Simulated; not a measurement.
# Ta_Ga (+1) in a 72-atom cell of GaN (P6_3mc), part 2 of 2

Wanted: the geometry of Ta_Ga at charge +1 in GaN (P6_3mc), and the states that it brings. We take a cell of 72 host atoms with 1 Ga taken out and 1 Ta put in.

Plane-wave PAW DFT, r2SCAN; relaxation and single points of a defect supercell at fixed charge in a uniform background.

So far: Starting point; Relaxation, r2SCAN.

### 2. Relaxation, r2SCAN (continued)

Level of this step: plane-wave PAW DFT, r2SCAN; relaxation of all atoms of a defect supercell at fixed charge in a uniform background; PAW set soft_1.

Step by step:

```
step  energy less that of the first step (eV)  largest force component (eV/Å)
   1                                   0.0000                          2.0308
   2                                  -1.5284                          0.8481
   3                                  -1.7433                          1.1899
   4                                  -1.9098                          0.4506
   5                                  -1.7845                          1.8006
   6                                  -1.9496                          0.0851
   7                                  -1.9505                          0.0276
   8                                  -1.9506                          0.0081
```

Relaxation step 5 was tried and not accepted.

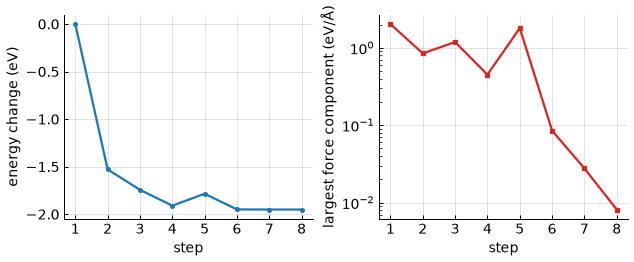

Energy and largest force along the relaxation.

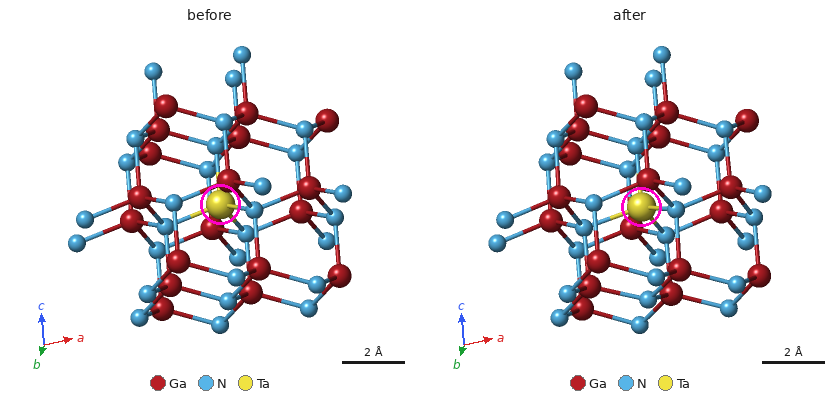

Before and after: the atoms that start within 5 Å of the centre. Ta34, which moves most, is ringed if it is among them.

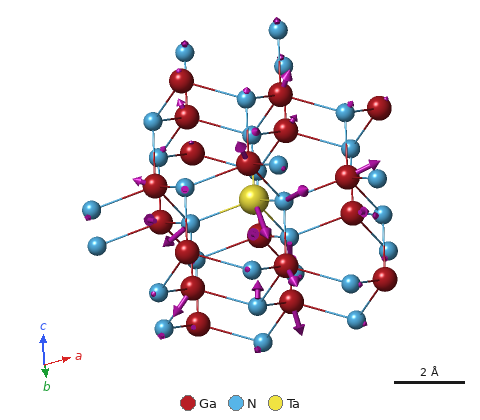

Displacements in the relaxation from the typed sites near the centre, exaggerated, the mean shift taken out; the longest in the cell stands for 0.11 Å.

The atoms that moved most (Å, from the sites as typed, ahead of the random displacement, the mean shift of all atoms taken out):

```csv
atom,dx,dy,dz,length
Ta34,0.045,-0.026,-0.095,0.108
N35,0.090,-0.050,-0.005,0.103
N43,-0.036,0.056,-0.036,0.076
N11,-0.068,0.005,-0.031,0.075
Ga58,0.059,0.017,0.023,0.065
Ga26,0.016,-0.058,0.022,0.064
Ga41,-0.005,0.037,-0.052,0.064
Ga33,0.033,-0.019,-0.051,0.064
```

The largest force component ends at 0.0081 eV/Å, within the tolerance of 0.02 eV/Å. The energy fell by 1.95 eV, counted from the randomly displaced start.

Neighbours of Ta34 at the end:

```
atom  distance (Å)
 N35         1.967
 N11         2.006
 N43         2.007
 N40         2.048
 N36         3.089
Ga33         3.134
 Ga9         3.177
Ga41         3.180
Ga26         3.199
Ga58         3.200
Ga66         3.216
 Ga2         3.216
```

### 3. Levels and charges at this geometry

Defect states can disperse in a cell of this size, so the energy is taken again at a 2×2×2 shifted mesh, on the relaxed structure. This run also reports how far each state near the gap is spread, and the spin density at the nuclei.

The sampling is now a 2×2×2 shifted mesh.

Input file qp1_M1.point/input.yaml:

```yaml
crystal:
  checkpoint: "../qp1_M1.relax.run"
  host: checkpoint
total_charge: 1
basis:
  ecutwfc: 500
  xc_grid: 2
hamiltonian:
  xc: r2scan
  pseudopotentials: { kind: paw, paw: { folder: soft_1 } }
kpoints:
  mp_grid: { grid: [2, 2, 2], shift: [0.5, 0.5, 0.5] }
magnetization:
  spin_polarized: true
  initial_magnetization: 1
  spin_locking: { lock_magnetization: hard }
scf:
  occupations: { method: fermi_dirac, width: 0.01 }
  max_iter: 100
output:
  forces: true
  eigenvalues: true
  charged_corrections:
    epsilon: [5.83, 5.83, 6.02]
    static_epsilon: [10.1, 10.1, 11.19]
    defect_position: [0.444444, 0.555556, 0.499553]
  eigenstates: { localisation: true }
  populations: true
  efg: {}
checkpoint:
  read: "../qp1_M1.relax.run"
  write: "../qp1_M1.point.run"
  compress: false
  write_wavefunctions: false
  write_every: 100000
```

Started as:

```console
$ dft run input.yaml --threads 4 --pin off --max-ram 15073MiB --backend cpu --events-out ev --progress --plain --runs-dir out
```

Numbers of over 12 decimals in the logs are rounded to 6 here.

The log of the run:

```text
[...]
crystal.checkpoint: the structure is that of <dir>, a `relax` run, at its step 8: its result, under r2scan at a charge of 1 e; 72 atoms read, 0 with a starting moment; crystal.structure_sha256 for this input is
Ta: output.efg is read without spin–orbit coupling, which moves field gradients at and beside such atoms by some per cent and up to a factor of two; PAW files take it under magnetization.noncollinear and magnetization.spin_orbit
[...]
Crystal: 72 atoms, lattice volume = 818.845 Å³
Basis set: ecut = 500 eV, 20899 PW (Γ), exchange–correlation on 144×144×160 points (8 copies of the dense FFT grid, shifted against one another)
Bands: 396, of which v1, the nominal top of the filled ones, is band 324 counted from 1 (323 counted from 0)
Symmetry: 1 space group operations
[...]
k-points: 4 of 8 (time reversal used)
[...]
Stability of the state it starts from, as read at its close in the collinear treatment: not read, because the mixer in use, unlike msr1, does not test its closes by its own steps (another_mixer); its run was given moments
Starting moments: Σ|m| = 1 μB on 72 of 72 sites; this step starts from the density that it was given
[...]
SCF iter  14: F=-156515.265192 eV  HF=-156515.265192 eV  |F-HF|=9.60e-10  |Δ(HF+E_count)|=   2.18e-9  Δρ=3.78e-7 (↑3.78e-7 ↓3.64e-7)  dr2=2.25e-9  dr2_τ=2.44e-11  dr2_m=3.68e-11  M=1.000 μB ∫|m|=1.128 μB  ethr=1.42e-12  ⟨swp⟩=3.2  Hψ=8592  notcnv=0
SCF 1 converged in 14 iterations: F = -156515.265192 eV  dr2 = 2.25e-9
[...]
this state was not tested for a lower state beside it, because the mixer in use, unlike msr1, does not test its closes by its own steps (another_mixer; see scf.mixing.algorithm and scf.lower_state_search)
SCF converged after 14 iterations
Magnetization: 1.0000 μB (324.0000 up, 323.0000 down)
Absolute magnetization: 1.1278 μB (∫|ρ↑−ρ↓|, with the PAW one-centre terms)
[...]
Per-site moments (μB) at R_I (Å): [(8.47535000755559e-5, 0.800385), (0.000241783, 0.795440), (0.000542689, 0.800414), [... 69 left out ...]
Free energy (F): -156515.265192 eV
[...]
Internal energy: -156515.265192 eV  (E = F + TS)
E sigma→0 (E₀):  -156515.265192 eV
Entropy (-TS):   -0.000000 eV (-0.000 meV/atom)
Fermi energy:    12.694093 (↑ 12.694222, ↓ 11.207665) eV
[...]
--- Forces (eV/Å), atoms counted from 1 ---
  atom   1  Ga    -0.01118578     0.00560918     0.01104064
  atom   2  Ga     0.02537540     0.04563757    -0.01288581
  [... 8 atoms left out ...]
  atom  11  N      0.05180371    -0.11418265     0.07435294
  [... 1 atom left out ...]
  atom  13  Ga    -0.00285752    -0.00047223    -0.00012320
  [... 20 atoms left out ...]
  atom  34  Ta    -0.16419346     0.07056685    -0.07762066
  atom  35  N      0.05345135    -0.01827905     0.01955551
  atom  36  N     -0.01328023     0.00944911     0.01038520
  [... 3 atoms left out ...]
  atom  40  N      0.00749386    -0.00363922    -0.00152988
  [... 2 atoms left out ...]
  atom  43  N      0.13796389     0.00924535     0.06311239
  [... 1 atom left out ...]
  atom  45  Ga    -0.00723576     0.00222325    -0.00203464
  [... 20 atoms left out ...]
  atom  66  Ga    -0.02922980    -0.04439301    -0.01371540
  [... 6 atoms left out ...]
  max |Σ_I F_I| component: 5.34e-3 eV/Å
--- PAW observables at the nuclei: V_zz in 10²¹ V/m², potentials from the cell's mean, atoms counted from 1 ---
  [... 2 lines on atoms farther from the defect left out ...]
  atom   2  Ga V_zz =    +3.911526   η = 0.3518   by run symmetry: allowed
            electrostatic potential = -4135.381004 V   contact ρ = 191344.480507 e/Å³   contact ρ_s (e/Å³): all electrons +0.011129, valence +0.010735
  [... 16 lines on atoms farther from the defect left out ...]
  atom  11  N  V_zz =    -2.452891   η = 0.4414   by run symmetry: allowed
[...]
atom  13  Ga V_zz =    +2.147218   η = 0.1365   by run symmetry: allowed
[...]
atom  34  Ta V_zz =   +18.847396   η = 0.1322   by run symmetry: allowed
[...]
atom  35  N  V_zz =    -3.186076   η = 0.1971   by run symmetry: allowed
[...]
atom  36  N  V_zz =    +0.426997   η = 0.3922   by run symmetry: allowed
[...]
atom  40  N  V_zz =    -1.781544   η = 0.7290   by run symmetry: allowed
[...]
atom  43  N  V_zz =    -2.440262   η = 0.4483   by run symmetry: allowed
[...]
atom  45  Ga V_zz =    +2.119094   η = 0.1359   by run symmetry: allowed
[...]
atom  66  Ga V_zz =    +3.875456   η = 0.3549   by run symmetry: allowed
[...]
F Makov-Payne    = n/a  (the rows are of the electrons' constant alone; dft place-levels tells what screens the charge)
[...]
--- Band table (eV; the first three rows and the last of 8) ---
[...]
[... further k-points left out ...]
--- Löwdin populations: 72 sites ---
  site symbol       q [e]    m [muB]
     0     Ga     12.1375     0.0003
     1     Ga     12.1533     0.0031
  [... 8 atoms left out ...]
    10      N      5.7616     0.0012
  [... 1 atom left out ...]
    12     Ga     12.1578     0.0140
  [... 20 atoms left out ...]
    33     Ta     11.7249     0.8222
    34      N      5.7538    -0.0117
    35      N      5.8181    -0.0014
  [... 3 atoms left out ...]
    39      N      5.7649     0.0056
  [... 2 atoms left out ...]
    42      N      5.7617     0.0013
  [... 1 atom left out ...]
    44     Ga     12.1579     0.0142
  [... 20 atoms left out ...]
    65     Ga     12.1536     0.0034
  [... 6 atoms left out ...]
  spilling = 0.001759 (of n_electrons = 647.000000)
```

Elapsed: 10 min, on 4 threads of Arm Neoverse V1, shared host; peak memory 8.1 GiB.

The column dr2 measures how far the density is from self-consistency, as an energy; F and HF (Harris–Foulkes) agree once it is small.

Under r2SCAN at a 2×2×2 shifted mesh the largest force component on this structure is 0.16 eV/Å, so it isn't at rest in these settings.

States next to the filling edge at the first k-point, on the run's own zero (eigenstates.tsv). The participation number counts the atoms that a state is spread over, of 72; bands count from 0.

```
spin  band  energy (eV)  occupation  participation  largest share on  share
down   317        8.951        1.00           36.8               N15   0.06
down   318        9.023        1.00           43.4               N39   0.05
down   319        9.050        1.00           42.1               N31   0.05
down   320        9.093        1.00           38.4               N63   0.04
down   321        9.290        1.00           44.1               N24   0.03
down   322        9.341        1.00           41.1               N71   0.04
down   323       13.489        0.00           42.5              Ta34   0.11
down   324       13.592        0.00            4.8              Ta34   0.44
down   325       13.861        0.00            7.1              Ta34   0.35
down   326       14.047        0.00            8.0              Ta34   0.32
down   327       14.198        0.00           21.2              Ta34   0.18
  up   318        9.018        1.00           43.7               N39   0.05
  up   319        9.045        1.00           41.8               N31   0.05
  up   320        9.088        1.00           38.6               N31   0.04
  up   321        9.284        1.00           43.9               N24   0.03
  up   322        9.338        1.00           41.0               N71   0.04
  up   323       12.512        1.00            3.1              Ta34   0.55
  up   324       13.181        0.00            3.5              Ta34   0.52
  up   325       13.504        0.00           55.2              Ta34   0.07
  up   326       13.837        0.00           10.1              Ta34   0.28
  up   327       14.011        0.00           12.8              Ta34   0.25
  up   328       14.237        0.00           23.5              Ta34   0.17
```

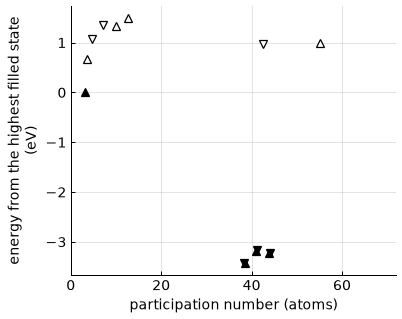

States next to the filling edge at the first k-point: energy against spread. Filled marks are occupied, open marks empty; triangles up and down are the spins.

Under r2SCAN at the first k-point of a 2×2×2 shifted mesh, the highest filled state is spin up, spread over 3 of 72 atoms, and the lowest empty one, 0.67 eV above it, is spin up, spread over 4 of 72 atoms.

Valence electrons by atom (Löwdin), nearest atoms first, with the excess over far atoms of the same element, which can also hold differences between inequivalent host sites (the log counts sites from 0):

| atom | distance from the centre (Å) | electrons | excess |
| --- | --- | --- | --- |
| Ta34 | 0.11 | 11.725 | - |
| N40 | 1.95 | 5.765 | -0.048 |
| N11 | 2.01 | 5.762 | -0.051 |
| N43 | 2.02 | 5.762 | -0.051 |
| N35 | 2.04 | 5.754 | -0.059 |
| N36 | 3.19 | 5.818 | 0.005 |
| Ga13 | 3.20 | 12.158 | 0.020 |
| Ga45 | 3.20 | 12.158 | 0.020 |

The largest moments in the atoms' spheres: Ta34 0.32, N40 0.01, N35 -0.01, Ga45 0.00, Ga13 0.00, Ga10 0.00 μB.

Isotropic hyperfine couplings from the contact spin densities (Fermi contact term with core polarisation, no dipolar part), the largest:

```
atom  isotope  distance from the centre (Å)  contact spin density (e/Å³)  A (MHz)
Ta34    181Ta                          0.11                        -2.92   -234.9
Ga10     69Ga                          3.23                        0.934    149.0
Ga41     69Ga                          3.25                        0.885    141.0
Ga42     69Ga                          3.23                        0.856    136.5
Ga45     69Ga                          3.20                        0.800    127.6
 Ga9     69Ga                          3.24                        0.799    127.5
Ga13     69Ga                          3.20                        0.791    126.0
Ga58     69Ga                          3.24                        0.740    118.0
Ga26     69Ga                          3.24                        0.661    105.4
Ga46     69Ga                          6.08                       0.0361      5.8
```

From the caveats of place-levels on the r2SCAN run of this state at a 2×2×2 shifted mesh, each cut to its opening words:

- charge +1 (1 μB): it parts from the run at its places by a charge that spreads by about 4 Å along one vector (1.4 Å or more is wide), by its potential at epsilon [5.83, 5.83, [...]
- charge +1 (1 μB): flagged: stability check not made

### 4. Results

```json
{
 "charge": "+1",
 "total moment": "1.00 μB, locked in the input",
 "energy gained in the first finished relaxation of this state as set up": "1.95 eV, from the randomly displaced start",
 "largest displacement from the ideal sites": "0.11 Å",
 "neighbours of Ta34": "N 1.97, N 2.01, N 2.01, N 2.05, N 3.09, Ga 3.13, Ga 3.18, Ga 3.18 Å",
 "move of Ta34 off its site": "0.11 Å",
 "highest filled state at the first k-point": "spin up, spread over 3 of 72 atoms",
 "lowest empty state at the first k-point": "0.67 eV above it, spin up, spread over 4 of 72 atoms"
}
```

What this shows: At charge +1 the cell relaxes by 1.95 eV from its start (a figure that depends in part on that start) in its first finished relaxation; after the last one (r2SCAN) atoms stand up to 0.11 Å from the ideal sites; at the first k-point the highest filled state is spread over 3 of 72 atoms and the lowest empty one lies 0.67 eV above it. place-levels (r2SCAN) holds charge +1 at 1 μB, and puts (+2/+1) at 2.46 eV (no change of the lowest state) and (+1/0) at 2.42 eV (with band filling) (no change of the lowest state) above the valence top, with a gap of 2.35 eV. The energy fell by 1.951 eV from the randomly displaced start; against the sites as typed, Ta34 ends farthest off, by 0.11 Å, once the mean shift is taken out. Against a neutral run at the same places, place-levels reads the difference in charge as wide (3.99 Å where it is widest against the cell, wide from 1.43 Å); the carrier so read can be that of either run. Keep in mind: r2SCAN makes the gap too small and tends to spread out bound carriers; spin–orbit coupling, which can matter with heavy atoms, is left out; force components of up to 0.16 eV/Å remain in a run at the final settings.

[Logs are printed without paths, hosts, clocks, repeated set-up lines and the standing remarks that a program may print on its own settings, such as how far it seeks lower states.]

[Hosts, paths, dates, database ids (printed as entryN), source tags and the programs' standing remarks are cut or masked in the printed files.]

[A defect's name tells the site on which it was built; relaxed atoms can leave that site.]

[For some hosts the program warned that the k-mesh of the response run may be too coarse for force constants and the static dielectric constant; such warnings are not shown here.]
